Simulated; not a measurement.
# Geometry relaxation of Ti₁₆CO₂ (part 1 of 4)

- system: Ti₁₆CO₂ (slab, 19 atoms in the cell)
- method: DFT PBE+D3(BJ), scalar-relativistic, plane waves, PAW, no spin polarisation

The structure derives from an entry of the Crystallography Open Database. The input holds or restrains some coordinates. Forces given for the steps count only the free coordinates. It belongs to a series of runs on one base structure; here: CO2 put at a hollow Ti-Ti-Ti site.

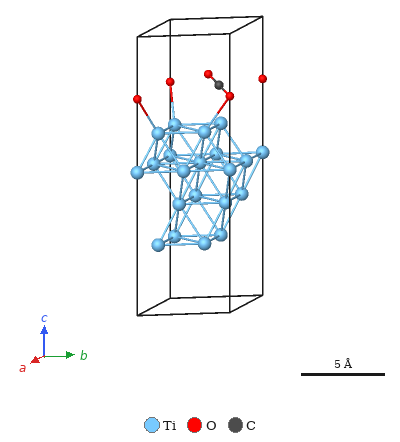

Fig. 1: The starting structure (ball-and-stick view of the cell of the calculation, with the vacuum cut short, seen slightly off an axis). An atom can appear more than once, as a periodic image.

The input:
```yaml
crystal:
  lattice:
    - [5.7102790035, 0.0, 0.0]
    - [-2.8551395017, 4.9452466797, 0.0]
    - [0.0, 0.0, 27.0336349237]
  atoms:
    - { symbol: Ti, position: [0.3333333333, 0.1666666667, 0.314423126] }
    - { symbol: Ti, position: [0.3333333333, 0.6666666667, 0.314423126] }
    - { symbol: Ti, position: [0.8333333333, 0.1666666667, 0.314423126] }
    - { symbol: Ti, position: [0.8333333333, 0.6666666667, 0.314423126] }
    - { symbol: Ti, position: [0.6666666667, 0.3333333333, 0.4006568733] }
    - { symbol: Ti, position: [0.6666666667, 0.8333333333, 0.4006568733] }
    - { symbol: Ti, position: [0.1666666667, 0.3333333333, 0.4006568733] }
    - { symbol: Ti, position: [0.1666666667, 0.8333333333, 0.4006568733] }
    - { symbol: Ti, position: [0.0, 0.5, 0.488405443] }
    - { symbol: Ti, position: [0.0, 0.0, 0.488405443] }
    - { symbol: Ti, position: [0.5, 0.5, 0.488405443] }
    - { symbol: Ti, position: [0.5, 0.0, 0.488405443] }
    - { symbol: Ti, position: [0.3333333333, 0.6666666667, 0.5705656851] }
    - { symbol: Ti, position: [0.3333333333, 0.1666666667, 0.5705656851] }
    - { symbol: Ti, position: [0.8333333333, 0.6666666667, 0.5705656851] }
    - { symbol: Ti, position: [0.8333333333, 0.1666666667, 0.5705656851] }
    - { symbol: O, position: [0.0, 0.0, 0.6571245222] }
    - { symbol: C, position: [-0.1852637068, -0.1824621409, 0.6763598193] }
    - { symbol: O, position: [-0.3705274135, -0.3649242818, 0.6955951164] }
basis:
  ecutwfc: 420
kpoints:
  mp_grid: { grid: [6, 6, 1] }
hamiltonian:
  xc: pbe
  dispersion: d3bj
scf:
  occupations: { method: gaussian, width: 0.1 }
output:
  forces: true
  eigenvalues: true
  write_density: true
  write_potential: true
  elf: true
  volumetric_format: npy
relax:
  adjacent_minimum: "off"
  f_tol: 0.03
  max_steps: 70
  constraints: [{ sites: [0, 1, 2, 3, 4, 5, 6, 7] }]
efield:
  axis: 3
  dipole_correction: true
  ramp_width: 0.04
```

Hardware: 4 threads of Intel Xeon (Granite Rapids), 32 GiB of memory available, shared host.

Run as:
```bash
dft run input.yaml --threads 4 --pin off --max-ram 10240MiB --backend cpu --events-out ev --progress --plain --runs-dir out
```

Output:
```
Engine: dft, x86_64-unknown-linux-gnu
Pseudopotentials: kind: paw
Pseudopotential: Ti, paw, valence charge 12, recommended cutoff 420 eV (normal), Ti.paw
Pseudopotential: O, paw, valence charge 6, recommended cutoff 420 eV (normal), O.paw
Pseudopotential: C, paw, valence charge 4, recommended cutoff 420 eV (normal), C.paw
Functional definition: PBE
  parameter kappa = 0.804
  parameter beta = 0.06672455060314922
  exchange = pbe_x(kappa = kappa, mu = beta*pi^2/3)
  correlation = pbe_c(beta = beta)
Crystal: 19 atoms, lattice volume = 763.396 Å³
Basis set: ecut = 420 eV, 15043 PW (Γ), exchange–correlation on 80×80×384 points (8 copies of the dense FFT grid, shifted against one another)
Bands: 125, of which v1, the nominal top of the filled ones, is band 104 counted from 1 (103 counted from 0)
Symmetry: 1 space group operations
Space group: P1 (ITA 1), of the structure as read, at distance tolerance 9.1e-5 Å
k-points: 20 of 36 (time reversal used)
Non-local potential: Ti, projectors of the file, l = 0: 3, l = 1: 2, l = 2: 3, l = 3: 1
Non-local potential: O, projectors of the file, l = 0: 2, l = 1: 2, l = 2: 1
Non-local potential: C, projectors of the file, l = 0: 2, l = 1: 2, l = 2: 1
PAW form: soft (Blöchl's): semilocal exchange-correlation on the pseudo side does not see the compensation charge
PAW one-centre angular grid: Ti, 590 points (default); XC on 64 Gauss nodes
PAW one-centre angular grid: O, 110 points (default); XC on 64 Gauss nodes
PAW one-centre angular grid: C, 110 points (default); XC on 64 Gauss nodes
Initial density: superposition of atomic densities (neutral atoms: chi_scale 0, normalization atom), corrected by the library's trained network
Initial wavefunctions: pseudopotential atomic-orbital guess
Functional: x = pbe(κ = 0.804, μ = 0.2195149727645171), c = pbe(β = 0.06672455060314922)
SCF iter   1: F=—  HF=-41379.524252 eV  |F-HF|=—  |Δ(HF+E_count)|=         —  Δρ=9.81e-3  dr2=6.35e0  ethr=1.77e-3  p=0.144 e·Å  D=3.40e-2 V/Å  ΔV_dip=-0.92 eV  dr2_dipole=9.73e-1  V_vac-E_F(+/−)=3.41/4.33 eV  ⟨swp⟩=9.2  Hψ=12017  notcnv=0
efield: sawtooth ramp at fractional position 0.9850 (placed from the atoms, in the widest stretch of the axis that holds none; the zero of the levels goes with the place), width 0.0400; the density the first Hamiltonian is built on has a dipole p = 0.144 e·Å; the dipole correction subtracts the counter field D = 3.40e-2 V/Å, which shifts the + side's vacuum level by -0.92 eV against the − side's; the planar-averaged density in the ramp window peaks in size at 5.1e-5 e/Å³
preconditioner: auto → LDOS  [metal: Δε(μ)=0.032 eV  Ē_g=3.273 eV  σ=0.100 eV  W_gap=0.18  n_scr=108 (ndim 8)  ℏωp=11.7 eV  f_vac=0.547  D(μ)=31.53/eV (n_scr^D=280)  β→1.0]
SCF iter   2: F=—  HF=-41379.393005 eV  |F-HF|=—  |Δ(HF+E_count)|=   1.31e-1  Δρ=4.95e-3  dr2=2.06e-1  ethr=1.77e-3  p=0.118 e·Å  D=2.81e-2 V/Å  ΔV_dip=-0.76 eV  dr2_dipole=4.94e-3  V_vac-E_F(+/−)=3.77/4.53 eV  ⟨swp⟩=2.0  Hψ=3985  notcnv=0  defer=50
SCF iter   3: F=—  HF=-41379.395218 eV  |F-HF|=—  |Δ(HF+E_count)|=   2.21e-3  Δρ=4.22e-3  dr2=1.51e-1  ethr=9.92e-5  p=0.135 e·Å  D=3.20e-2 V/Å  ΔV_dip=-0.87 eV  dr2_dipole=5.22e-3  V_vac-E_F(+/−)=3.70/4.56 eV  ⟨swp⟩=3.0  Hψ=3647  notcnv=0  defer=84
SCF iter   4: F=—  HF=-41379.365706 eV  |F-HF|=—  |Δ(HF+E_count)|=   2.95e-2  Δρ=7.34e-4  dr2=1.20e-2  ethr=7.26e-5  p=0.134 e·Å  D=3.18e-2 V/Å  ΔV_dip=-0.86 eV  dr2_dipole=2.08e-3  V_vac-E_F(+/−)=3.73/4.58 eV  ⟨swp⟩=2.0  Hψ=3066  notcnv=0  defer=45
SCF iter   5: F=—  HF=-41379.365741 eV  |F-HF|=—  |Δ(HF+E_count)|=   3.57e-5  Δρ=3.06e-4  dr2=1.03e-3  ethr=5.76e-6  p=0.134 e·Å  D=3.19e-2 V/Å  ΔV_dip=-0.86 eV  dr2_dipole=7.33e-5  V_vac-E_F(+/−)=3.75/4.61 eV  ⟨swp⟩=2.0  Hψ=3177  notcnv=0  defer=45
SCF iter   6: F=—  HF=-41379.365907 eV  |F-HF|=—  |Δ(HF+E_count)|=   1.66e-4  Δρ=9.96e-5  dr2=2.64e-4  ethr=4.94e-7  p=0.135 e·Å  D=3.20e-2 V/Å  ΔV_dip=-0.86 eV  dr2_dipole=1.45e-5  V_vac-E_F(+/−)=3.76/4.62 eV  ⟨swp⟩=2.1  Hψ=3294  notcnv=0  defer=45
SCF iter   7: F=—  HF=-41379.365946 eV  |F-HF|=—  |Δ(HF+E_count)|=   3.95e-5  Δρ=3.98e-5  dr2=3.45e-5  ethr=1.27e-7  p=0.135 e·Å  D=3.21e-2 V/Å  ΔV_dip=-0.87 eV  dr2_dipole=3.66e-6  V_vac-E_F(+/−)=3.76/4.63 eV  ⟨swp⟩=2.1  Hψ=3114  notcnv=0  defer=45
SCF iter   8: F=-41379.365960 eV  HF=-41379.365959 eV  |F-HF|=4.58e-7  |Δ(HF+E_count)|=   1.30e-5  Δρ=1.60e-5  dr2=2.94e-6  ethr=1.08e-8  p=0.135 e·Å  D=3.21e-2 V/Å  ΔV_dip=-0.87 eV  dr2_dipole=1.99e-7  V_vac-E_F(+/−)=3.77/4.63 eV  ⟨swp⟩=28.4  Hψ=26162  notcnv=0
SCF 1 converged in 8 iterations: F = -41379.365960 eV  dr2 = 2.94e-6
  greatest PAW one-centre occupation: 0.999 electrons in one spin orbital (limit 2), on the Ti atom at site 9 (counted from 0), in its partial waves of l = 0
relax step   1: F+E_penalty+E_count = -41379.36595984 eV  Δ(F+E_penalty+E_count) = +0.000e0 eV  max|allowed force component| = 1.472e0 eV/Å  Δτ_max = 0.0000 Å  (8 SCF iters, dr2 threshold 2.25e-5 eV, accepted)
Initial density: handed on by an earlier stage of this run
Initial wavefunctions: those handed on with the density
iter 1 solved again at ethr=6.95e-4 eV; its pass at ethr=3.10e-3 eV (dr2=1.45e0 eV) is discarded
SCF iter   1: F=—  HF=-41379.614768 eV  |F-HF|=—  |Δ(HF+E_count)|=         —  Δρ=9.73e-3  dr2=1.44e0  ethr=6.95e-4  p=0.135 e·Å  D=3.21e-2 V/Å  ΔV_dip=-0.87 eV  dr2_dipole=4.08e-2  V_vac-E_F(+/−)=3.78/4.65 eV  ⟨swp⟩=1.0  Hψ=8378  notcnv=0  defer=71
efield: sawtooth ramp at fractional position 0.9850 (handed on by an earlier solve), width 0.0400; the density the first Hamiltonian is built on has a dipole p = 0.135 e·Å; the dipole correction subtracts the counter field D = 3.21e-2 V/Å, which shifts the + side's vacuum level by -0.87 eV against the − side's; the planar-averaged density in the ramp window peaks in size at 5.0e-6 e/Å³
preconditioner: auto → LDOS  [metal: Δε(μ)=0.002 eV  Ē_g=3.280 eV  σ=0.100 eV  W_gap=0.01  n_scr=108 (ndim 8)  ℏωp=11.7 eV  f_vac=0.546  D(μ)=32.62/eV (n_scr^D=292)  β→1.0]
SCF iter   2: F=—  HF=-41379.565833 eV  |F-HF|=—  |Δ(HF+E_count)|=   4.89e-2  Δρ=5.21e-3  dr2=3.70e-1  ethr=6.94e-4  p=0.103 e·Å  D=2.43e-2 V/Å  ΔV_dip=-0.66 eV  dr2_dipole=8.52e-3  V_vac-E_F(+/−)=3.97/4.63 eV  ⟨swp⟩=3.0  Hψ=4032  notcnv=0  defer=71
SCF iter   3: F=—  HF=-41379.507585 eV  |F-HF|=—  |Δ(HF+E_count)|=   5.82e-2  Δρ=2.48e-3  dr2=7.36e-2  ethr=1.78e-4  p=0.130 e·Å  D=3.08e-2 V/Å  ΔV_dip=-0.83 eV  dr2_dipole=2.19e-4  V_vac-E_F(+/−)=3.81/4.64 eV  ⟨swp⟩=3.0  Hψ=4225  notcnv=0  defer=77
SCF iter   4: F=—  HF=-41379.496230 eV  |F-HF|=—  |Δ(HF+E_count)|=   1.14e-2  Δρ=6.19e-4  dr2=5.14e-3  ethr=3.54e-5  p=0.127 e·Å  D=3.00e-2 V/Å  ΔV_dip=-0.81 eV  dr2_dipole=3.94e-6  V_vac-E_F(+/−)=3.83/4.64 eV  ⟨swp⟩=2.0  Hψ=3184  notcnv=0  defer=83
SCF iter   5: F=—  HF=-41379.495742 eV  |F-HF|=—  |Δ(HF+E_count)|=   4.88e-4  Δρ=1.95e-4  dr2=5.18e-4  ethr=2.47e-6  p=0.126 e·Å  D=3.00e-2 V/Å  ΔV_dip=-0.81 eV  dr2_dipole=5.97e-6  V_vac-E_F(+/−)=3.83/4.64 eV  ⟨swp⟩=2.3  Hψ=3346  notcnv=0  defer=80
SCF iter   6: F=-41379.495766 eV  HF=-41379.495786 eV  |F-HF|=1.99e-5  |Δ(HF+E_count)|=   4.43e-5  Δρ=8.73e-5  dr2=8.99e-5  ethr=4.81e-8  p=0.126 e·Å  D=2.98e-2 V/Å  ΔV_dip=-0.81 eV  dr2_dipole=2.73e-6  V_vac-E_F(+/−)=3.83/4.64 eV  ⟨swp⟩=25.9  Hψ=26355  notcnv=0
SCF 2 converged in 6 iterations: F = -41379.495766 eV  dr2 = 8.99e-5
  Residual-converged pass: ⟨swp⟩=1.1  Hψ=2581  notcnv=0  max |occ|·‖R‖ = 7.1e-9 eV (tolerance 1.0e-8 eV)  dr2=8.99e-5  dr2_onsite=1.89e-6  max |Δocc| = 1.2e-10
  greatest PAW one-centre occupation: 0.999 electrons in one spin orbital (limit 2), on the Ti atom at site 8 (counted from 0), in its partial waves of l = 0
relax step   2: F+E_penalty+E_count = -41379.49576633 eV  Δ(F+E_penalty+E_count) = -1.298e-1 eV  max|allowed force component| = 4.024e-1 eV/Å  Δτ_max = 0.1949 Å  (6 SCF iters, dr2 threshold 1.00e-4 eV, accepted)
[... from here on the SCF iterations and repeated set-up lines of each step are left out, up to the last step ...]
SCF 3 converged in 7 iterations: F = -41379.561404 eV  dr2 = 9.28e-6
relax step   3: F+E_penalty+E_count = -41379.56140407 eV  Δ(F+E_penalty+E_count) = -6.564e-2 eV  max|allowed force component| = 6.981e-1 eV/Å  Δτ_max = 0.1941 Å  (7 SCF iters, dr2 threshold 1.01e-5 eV, accepted)
SCF 4 converged in 6 iterations: F = -41379.588963 eV  dr2 = 1.39e-5
relax step   4: F+E_penalty+E_count = -41379.58896327 eV  Δ(F+E_penalty+E_count) = -2.756e-2 eV  max|allowed force component| = 3.373e-1 eV/Å  Δτ_max = 0.1136 Å  (6 SCF iters, dr2 threshold 3.64e-5 eV, accepted)
SCF 5 converged in 6 iterations: F = -41379.597414 eV  dr2 = 5.81e-6
relax step   5: F+E_penalty+E_count = -41379.59741407 eV  Δ(F+E_penalty+E_count) = -8.451e-3 eV  max|allowed force component| = 3.445e-1 eV/Å  Δτ_max = 0.0695 Å  (6 SCF iters, dr2 threshold 2.65e-5 eV, accepted)
SCF 6 converged in 6 iterations: F = -41379.618122 eV  dr2 = 1.36e-5
relax step   6: F+E_penalty+E_count = -41379.61812160 eV  Δ(F+E_penalty+E_count) = -2.071e-2 eV  max|allowed force component| = 4.739e-1 eV/Å  Δτ_max = 0.1927 Å  (6 SCF iters, dr2 threshold 2.77e-5 eV, accepted)
SCF 7 converged in 6 iterations: F = -41379.640137 eV  dr2 = 5.07e-6
relax step   7: F+E_penalty+E_count = -41379.64013699 eV  Δ(F+E_penalty+E_count) = -2.202e-2 eV  max|allowed force component| = 1.007e0 eV/Å  Δτ_max = 0.1951 Å  (6 SCF iters, dr2 threshold 1.00e-4 eV, accepted)
SCF 8 converged in 5 iterations: F = -41379.703530 eV  dr2 = 2.56e-5
relax step   8: F+E_penalty+E_count = -41379.70352958 eV  Δ(F+E_penalty+E_count) = -6.339e-2 eV  max|allowed force component| = 1.552e0 eV/Å  Δτ_max = 0.1967 Å  (5 SCF iters, dr2 threshold 1.00e-4 eV, accepted)
SCF 9 converged in 6 iterations: F = -41379.829909 eV  dr2 = 1.77e-5
relax step   9: F+E_penalty+E_count = -41379.82990856 eV  Δ(F+E_penalty+E_count) = -1.264e-1 eV  max|allowed force component| = 2.110e0 eV/Å  Δτ_max = 0.1943 Å  (6 SCF iters, dr2 threshold 1.00e-4 eV, accepted)
SCF 10 converged in 6 iterations: F = -41380.082716 eV  dr2 = 5.93e-5
relax step  10: F+E_penalty+E_count = -41380.08271579 eV  Δ(F+E_penalty+E_count) = -2.528e-1 eV  max|allowed force component| = 2.507e0 eV/Å  Δτ_max = 0.1909 Å  (6 SCF iters, dr2 threshold 1.00e-4 eV, accepted)
SCF 11 converged in 6 iterations: F = -41380.528056 eV  dr2 = 8.13e-5
relax step  11: F+E_penalty+E_count = -41380.52805581 eV  Δ(F+E_penalty+E_count) = -4.453e-1 eV  max|allowed force component| = 2.971e0 eV/Å  Δτ_max = 0.1946 Å  (6 SCF iters, dr2 threshold 1.00e-4 eV, accepted)
SCF 12 converged in 7 iterations: F = -41381.063094 eV  dr2 = 2.47e-6
relax step  12: F+E_penalty+E_count = -41381.06309390 eV  Δ(F+E_penalty+E_count) = -5.350e-1 eV  max|allowed force component| = 2.614e0 eV/Å  Δτ_max = 0.1924 Å  (7 SCF iters, dr2 threshold 1.00e-4 eV, accepted)
SCF 13 converged in 7 iterations: F = -41381.596724 eV  dr2 = 4.43e-6
relax step  13: F+E_penalty+E_count = -41381.59672409 eV  Δ(F+E_penalty+E_count) = -5.336e-1 eV  max|allowed force component| = 1.849e0 eV/Å  Δτ_max = 0.1944 Å  (7 SCF iters, dr2 threshold 1.00e-4 eV, accepted)
SCF 14 converged in 6 iterations: F = -41381.816916 eV  dr2 = 5.36e-5
relax step  14: F+E_penalty+E_count = -41381.81691641 eV  Δ(F+E_penalty+E_count) = -2.202e-1 eV  max|allowed force component| = 1.196e0 eV/Å  Δτ_max = 0.1949 Å  (6 SCF iters, dr2 threshold 1.00e-4 eV, accepted)
SCF 15 converged in 6 iterations: F = -41381.979358 eV  dr2 = 2.05e-5
relax step  15: F+E_penalty+E_count = -41381.97935838 eV  Δ(F+E_penalty+E_count) = -1.624e-1 eV  max|allowed force component| = 6.541e-1 eV/Å  Δτ_max = 0.1947 Å  (6 SCF iters, dr2 threshold 1.00e-4 eV, accepted)
SCF 16 converged in 7 iterations: F = -41382.108079 eV  dr2 = 5.67e-6
relax step  16: F+E_penalty+E_count = -41382.10807926 eV  Δ(F+E_penalty+E_count) = -1.287e-1 eV  max|allowed force component| = 1.392e0 eV/Å  Δτ_max = 0.1629 Å  (7 SCF iters, dr2 threshold 1.00e-4 eV, accepted)
SCF 17 converged in 7 iterations: F = -41382.448326 eV  dr2 = 7.66e-6
relax step  17: F+E_penalty+E_count = -41382.44832618 eV  Δ(F+E_penalty+E_count) = -3.402e-1 eV  max|allowed force component| = 1.333e0 eV/Å  Δτ_max = 0.1943 Å  (7 SCF iters, dr2 threshold 1.00e-4 eV, accepted)
SCF 18 converged in 6 iterations: F = -41382.794545 eV  dr2 = 3.74e-5
relax step  18: F+E_penalty+E_count = -41382.79454530 eV  Δ(F+E_penalty+E_count) = -3.462e-1 eV  max|allowed force component| = 2.257e0 eV/Å  Δτ_max = 0.1940 Å  (6 SCF iters, dr2 threshold 1.00e-4 eV, accepted)
SCF 19 converged in 6 iterations: F = -41383.147715 eV  dr2 = 4.16e-5
relax step  19: F+E_penalty+E_count = -41383.14771499 eV  Δ(F+E_penalty+E_count) = -3.532e-1 eV  max|allowed force component| = 2.739e0 eV/Å  Δτ_max = 0.1949 Å  (6 SCF iters, dr2 threshold 1.00e-4 eV, accepted)
SCF 20 converged in 7 iterations: F = -41383.316491 eV  dr2 = 2.12e-6
relax step  20: F+E_penalty+E_count = -41383.31649077 eV  Δ(F+E_penalty+E_count) = -1.688e-1 eV  max|allowed force component| = 3.393e0 eV/Å  Δτ_max = 0.1947 Å  (7 SCF iters, dr2 threshold 1.00e-4 eV, accepted)
SCF 21 converged in 6 iterations: F = -41383.527411 eV  dr2 = 1.11e-5
relax step  21: F+E_penalty+E_count = -41383.52741068 eV  Δ(F+E_penalty+E_count) = -2.109e-1 eV  max|allowed force component| = 7.500e-1 eV/Å  Δτ_max = 0.2000 Å  (6 SCF iters, dr2 threshold 1.00e-4 eV, accepted)
SCF 22 converged in 7 iterations: F = -41383.550357 eV  dr2 = 4.66e-6
relax step  22: F+E_penalty+E_count = -41383.55035671 eV  Δ(F+E_penalty+E_count) = -2.295e-2 eV  max|allowed force component| = 7.179e-1 eV/Å  Δτ_max = 0.2000 Å  (7 SCF iters, dr2 threshold 3.52e-5 eV, accepted)
SCF 23 converged in 6 iterations: F = -41383.611207 eV  dr2 = 1.91e-5
relax step  23: F+E_penalty+E_count = -41383.61120710 eV  Δ(F+E_penalty+E_count) = -6.085e-2 eV  max|allowed force component| = 2.844e-1 eV/Å  Δτ_max = 0.2000 Å  (6 SCF iters, dr2 threshold 3.22e-5 eV, accepted)
SCF 24 converged in 6 iterations: F = -41383.622408 eV  dr2 = 7.81e-6
relax step  24: F+E_penalty+E_count = -41383.62240844 eV  Δ(F+E_penalty+E_count) = -1.120e-2 eV  max|allowed force component| = 2.046e-1 eV/Å  Δτ_max = 0.1336 Å  (6 SCF iters, dr2 threshold 1.27e-5 eV, accepted)
SCF 25 converged in 6 iterations: F = -41383.636050 eV  dr2 = 5.54e-6
relax step  25: F+E_penalty+E_count = -41383.63605003 eV  Δ(F+E_penalty+E_count) = -1.364e-2 eV  max|allowed force component| = 1.474e-1 eV/Å  Δτ_max = 0.2000 Å  (6 SCF iters, dr2 threshold 6.57e-6 eV, accepted)
SCF 26 converged in 6 iterations: F = -41383.642235 eV  dr2 = 5.67e-6
relax step  26: F+E_penalty+E_count = -41383.64223546 eV  Δ(F+E_penalty+E_count) = -6.185e-3 eV  max|allowed force component| = 1.946e-1 eV/Å  Δτ_max = 0.1976 Å  (6 SCF iters, dr2 threshold 1.12e-5 eV, accepted)
SCF 27 converged in 6 iterations: F = -41383.643906 eV  dr2 = 9.33e-6
relax step  27: F+E_penalty+E_count = -41383.64390588 eV  Δ(F+E_penalty+E_count) = -1.670e-3 eV  max|allowed force component| = 1.183e-1 eV/Å  Δτ_max = 0.1668 Å  (6 SCF iters, dr2 threshold 1.96e-5 eV, accepted)
SCF 28 converged in 6 iterations: F = -41383.625989 eV  dr2 = 4.44e-6
relax step  28: F+E_penalty+E_count = -41383.62598934 eV  Δ(F+E_penalty+E_count) = +1.792e-2 eV  max|allowed force component| = 5.057e-1 eV/Å  Δτ_max = 0.0735 Å  (6 SCF iters, dr2 threshold 5.17e-6 eV, rejected (line search))
SCF 29 converged in 9 iterations: F = -41383.647598 eV  dr2 = 2.28e-8
relax step  29: F+E_penalty+E_count = -41383.64759813 eV  Δ(F+E_penalty+E_count) = -3.692e-3 eV  max|allowed force component| = 3.663e-2 eV/Å  Δτ_max = 0.0368 Å  (9 SCF iters, accepted)
SCF 30 converged in 9 iterations: F = -41383.648582 eV  dr2 = 1.47e-8
relax step  30: F+E_penalty+E_count = -41383.64858232 eV  Δ(F+E_penalty+E_count) = -9.842e-4 eV  max|allowed force component| = 5.408e-2 eV/Å  Δτ_max = 0.0977 Å  (9 SCF iters, accepted)
```

Timing: the PBE+D3(BJ) relaxation behind this (19 atoms in its input) needed 17 min on 4 threads of Intel Xeon 6975P-C (Granite Rapids). The machine was shared, so the time is rough. The program was a development build.
